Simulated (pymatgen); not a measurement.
# X-ray and neutron powder patterns of CaAlF₅

CaAlF₅ (space group C2/c, No. 15); a = 8.712 Å, b = 6.317 Å, c = 7.349 Å and β = 115.0°. Both patterns were computed from this one structure by kinematic theory, for Cu Kα radiation (1.5418 Å) and neutrons of 1.5402 Å (nuclear scattering alone). The axis Q = 4π sin θ/λ doesn’t depend on the wavelength, so lines of the same planes stand at the same place.

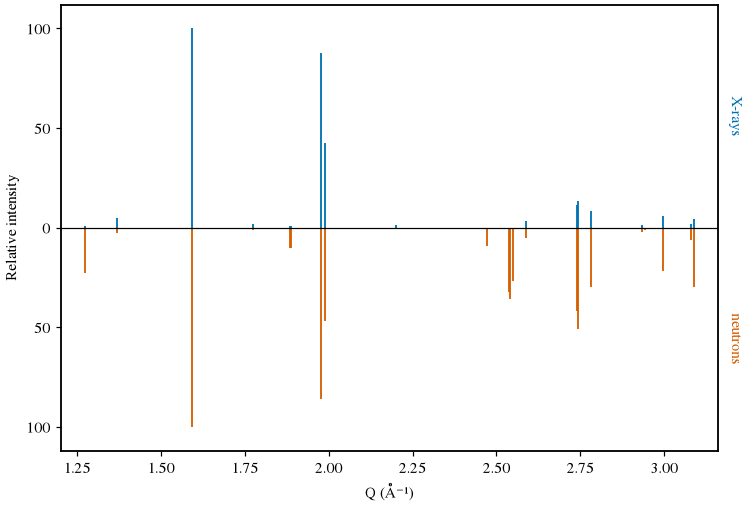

(200), at d = 3.947 Å, is the strongest line with both in the range shown. (022) goes from 14 % with X-rays to 51 % with neutrons. X-rays scatter from electrons, so Ca with 20 of them outweighs F with 9, and the atoms' scattering falls off towards high Q. Neutrons scatter from nuclei, without such a fall-off, and with scattering lengths that have nothing to do with the number of electrons: 4.7 fm for Ca, 3.4 fm for Al and 5.7 fm for F. The X-ray pattern was computed with the atoms at rest, the neutron pattern with B factors of 1.0 to 1.5 Å². Both patterns are scaled to their strongest line in the range shown; lines under about 0.5 % are missing.

Run times and hardware (pymatgen, CaAlF5), all on 1 thread of Arm Neoverse V2, shared host:

| run | wall time |
| --- | --- |
| X-ray powder pattern | 1.3 s |
| neutron powder pattern | 1.5 s |
